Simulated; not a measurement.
# TiAl₂: a line through a two-coordinate scan, part 2 of 2

How does the energy of TiAl2 (Cmmm, No. 65; 6 atoms in the cell) vary with stretch along c over the lengths across it, at volume per atom = 17.87 Å³?

DFT PBE, scalar-relativistic, plane waves, PAW.

### 11 Changed: occupations.method tetrahedron, scf.algorithm density_mixing, ecutwfc left out, width left out

input.yaml reads:

```yaml
crystal:
  lattice:
    - [2.0061719263, -6.1964768585, 0.0]
    - [2.0061719263, 6.1964768585, 0.0]
    - [0.0, 0.0, 4.3127782507]
  atoms:
    - { symbol: Ti, position: [0.6560238671, 0.3439761329, 0.0] }
    - { symbol: Ti, position: [0.3439761329, 0.6560238671, 0.0] }
    - { symbol: Al, position: [0.0, 0.0, 0.0] }
    - { symbol: Al, position: [0.8270925779, 0.1729074221, 0.5] }
    - { symbol: Al, position: [0.1729074221, 0.8270925779, 0.5] }
    - { symbol: Al, position: [0.5, 0.5, 0.5] }
kpoints:
  mp_grid: { grid: [12, 12, 12] }
hamiltonian:
  xc: pbe
  pseudopotentials: { kind: paw, paw: { folder: soft_1 } }
scf:
  occupations: { method: tetrahedron }
  algorithm: density_mixing
output:
  forces: true
  eigenvalues: true
  stress: true
```

Started as:

```bash
$ dft run input.yaml --threads 4 --pin off --max-ram 8192MiB --backend cpu --events-out ev --progress --plain --runs-dir out
```

Log, shortened:

```text
Warning: output.forces, output.stress, relax.cell or npt_langevin: where a Kohn–Sham band that disperses or a degenerate level is filled in part under the method tetrahedron, the forces or the stress that this run publishes need not agree with its energy (scf.occupations.method in the [...]
Warning: RAYON_NUM_THREADS=4 ignored (pool sized by the plan → 4); use --threads N
[...]
Pseudopotentials: kind: paw
Pseudopotential: Ti, paw, valence charge 12, recommended cutoff 420 eV (normal), <dir>
Pseudopotential: Al, paw, valence charge 3, recommended cutoff 420 eV (normal), <dir>
Functional definition: PBE
[...]
Crystal: 6 atoms, lattice volume = 107.226 Å³
Basis set: ecut = 420 eV, 2085 PW (Γ), exchange–correlation on 90×90×60 points (8 copies of the dense FFT grid, shifted against one another)
Bands: 24, of which v1, the nominal top of the filled ones, is band 18 counted from 1 (17 counted from 0)
Symmetry: 8 space group operations
Space group: Cmmm (ITA 65), of the structure as read, at distance tolerance 4.8e-5 Å
k-points: 301 of 1728
[...]
SCF converged after 8 iterations
Stability not checked: this state was not tested for a lower state beside it, because cold or Methfessel-Paxton smearing, or corrected tetrahedra, fill the levels in a way that the test cannot read (fill_not_monotonic; see scf.lower_state_search)
Free energy (F): -7151.467795 eV
[...]
E sigma→0 (E₀):  -7151.467795 eV
Entropy (-TS):   -0.000010 eV (-0.002 meV/atom)
Fermi energy:    8.923801 eV
[...]
--- Forces (eV/Å), atoms counted from 1 ---
  atom   1  Ti     0.00000000    -0.05854056     0.00000000
  atom   2  Ti     0.00000000     0.05854056     0.00000000
  atom   3  Al    -0.00000000     0.00000000     0.00000000
  atom   4  Al     0.00000000     0.08544001     0.00000000
  atom   5  Al     0.00000000    -0.08544001     0.00000000
  atom   6  Al     0.00000000     0.00000000     0.00000000
[...]
--- Stress (GPa, compression-positive) ---
       -7.973904       0.000000       0.000000
        0.000000      -7.703046       0.000000
        0.000000       0.000000     -13.106450
  P = ⅓ Tr σ = -9.5945 GPa (-95.945 kbar)
--- Band table (eV; the first three rows and the last of 301) ---
[... band rows left out ...]
[...]
```

It took 14 s on 4 threads of Intel Xeon Platinum 8488C (Sapphire Rapids), shared host; peak memory 0.9 GiB.

```
    run     ending        energy change  pressure (GPa)  gap (eV)  force (eV/Å)  cycles  time
step 10  converged                    0            -9.6      0.00          0.08       8  19 s
variant  converged  +0.7 meV/atom (σ→0)            -9.6      0.00          0.09       8  14 s
```

Changing the smearing, solver and cutoff moves the energy by +0.7 meV/atom (σ→0 values). More than one kind of setting changed, and this run alone doesn't tell their shares apart.

### 12 Grid point (17.87 Å³, 1.083)

input.yaml reads:

```yaml
crystal:
  lattice:
    - [1.9883627004, -6.1414693815, 0.0]
    - [1.9883627004, 6.1414693815, 0.0]
    - [0.0, 0.0, 4.3903810068]
  atoms:
    - { symbol: Ti, position: [0.6560238671, 0.3439761329, 0.0] }
    - { symbol: Ti, position: [0.3439761329, 0.6560238671, 0.0] }
    - { symbol: Al, position: [0.0, 0.0, 0.0] }
    - { symbol: Al, position: [0.8270925779, 0.1729074221, 0.5] }
    - { symbol: Al, position: [0.1729074221, 0.8270925779, 0.5] }
    - { symbol: Al, position: [0.5, 0.5, 0.5] }
basis:
  ecutwfc: 520.0
kpoints:
  mp_grid: { grid: [12, 12, 12] }
hamiltonian:
  xc: pbe
  pseudopotentials: { kind: paw, paw: { folder: soft_1 } }
scf:
  occupations: { method: gaussian, width: 0.15 }
output:
  forces: true
  stress: true
  eigenvalues: true
```

Started as:

```bash
$ dft run input.yaml --threads 4 --pin off --max-ram 8192MiB --backend cpu --events-out ev --progress --plain --runs-dir out
```

Log, shortened:

```text
[...]
SCF converged after 8 iterations
Free energy (F): -7151.408958 eV
[...]
E sigma→0 (E₀):  -7151.393094 eV
Entropy (-TS):   -0.031727 eV (-5.288 meV/atom)
Fermi energy:    8.928063 eV
[...]
--- Forces (eV/Å), atoms counted from 1 ---
  atom   1  Ti     0.00000000    -0.15381218    -0.00000000
  atom   2  Ti     0.00000000     0.15381218     0.00000000
  atom   3  Al     0.00000000     0.00000000     0.00000000
  atom   4  Al     0.00000000     0.05723640     0.00000000
  atom   5  Al     0.00000000    -0.05723640    -0.00000000
  atom   6  Al    -0.00000000     0.00000000     0.00000000
[...]
--- Stress (GPa, compression-positive) ---
       -6.822419       0.000000       0.000000
        0.000000      -6.520462      -0.000000
        0.000000      -0.000000     -14.693737
  P = ⅓ Tr σ = -9.3455 GPa (-93.455 kbar)
--- Band table (eV; the first three rows and the last of 301) ---
  k-point 0: bands = ["-48.0696", "-48.0467", "-24.4347", "-24.4091", "-24.3357", "-24.3161", "-24.2372", "-24.2069", "-0.5166", "3.2507", "3.4642", "6.5193", "6.6526", "7.5162", "7.7633", "7.8298", "8.5784", "8.7334", "9.2457", "9.2647", "9.8050", "9.8108", "10.0548", "11.0165"]
[...]
```

Run time: 17 s. Hardware: 4 threads of Intel Xeon Platinum 8488C (Sapphire Rapids), shared host; peak memory 1.1 GiB.

Energy on the map's scale: 87 meV/atom.

### 13 Results

The summary covers parts 1 to 2.

| stretch along c over the lengths across it, relative to the relaxed cell | step | energy (meV/atom) | slope (meV/atom per unit) | pressure (GPa) | largest force on an atom (eV/Å) |
| --- | --- | --- | --- | --- | --- |
| 0.923 | 3 | 88 | −594 | −9.70 | 0.210 |
| 0.948 | 4 | 76 | −414 | −9.79 | 0.182 |
| 0.974 | 6 | 68 | −221 | −9.84 | 0.140 |
| 1.000 | 7 | 65 | −22 | −9.82 | 0.112 |
| 1.027 | 8 | 67 | 176 | −9.74 | 0.098 |
| 1.055 | 10 | 74 | 368 | −9.58 | 0.081 |
| 1.083 | 12 | 87 | 551 | −9.35 | 0.154 |

Energies count from the relaxed crystal. Slopes come from the forces (and the stress, where the cell changes), not from differences of energies.

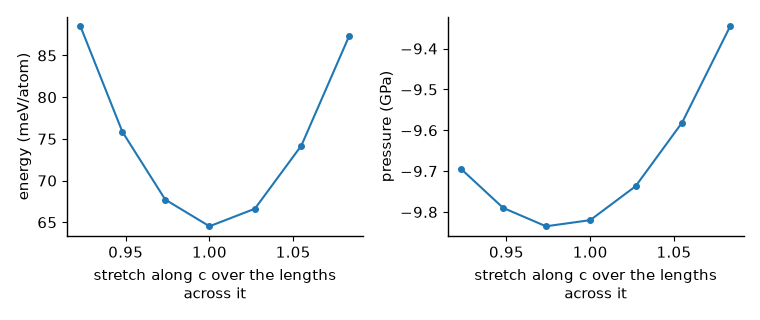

Energy and pressure along the line.

```
                                                                                                                               run        outcome
                                                     step 5, run with preconditioner kerker_dos, ecutwfc left out (against step 4)  +0.7 meV/atom
                                                     step 9, run with eigensolver.kind davidson, ecutwfc left out (against step 8)  +0.7 meV/atom
step 11, run with occupations.method tetrahedron, scf.algorithm density_mixing, ecutwfc left out, width left out (against step 10)  +0.7 meV/atom
```

What this shows: Along the line the energy is lowest at 1.000, 65 meV/atom from the zero. A fit to energies and slopes at the lowest point and its two neighbours puts the minimum at 1.0030, with a curvature of about 7400 meV/atom per (unit)². The highest point computed, at 0.923, lies 24 meV/atom above the lowest. This is one cut through a surface in two coordinates; the map's lowest point lies off it.
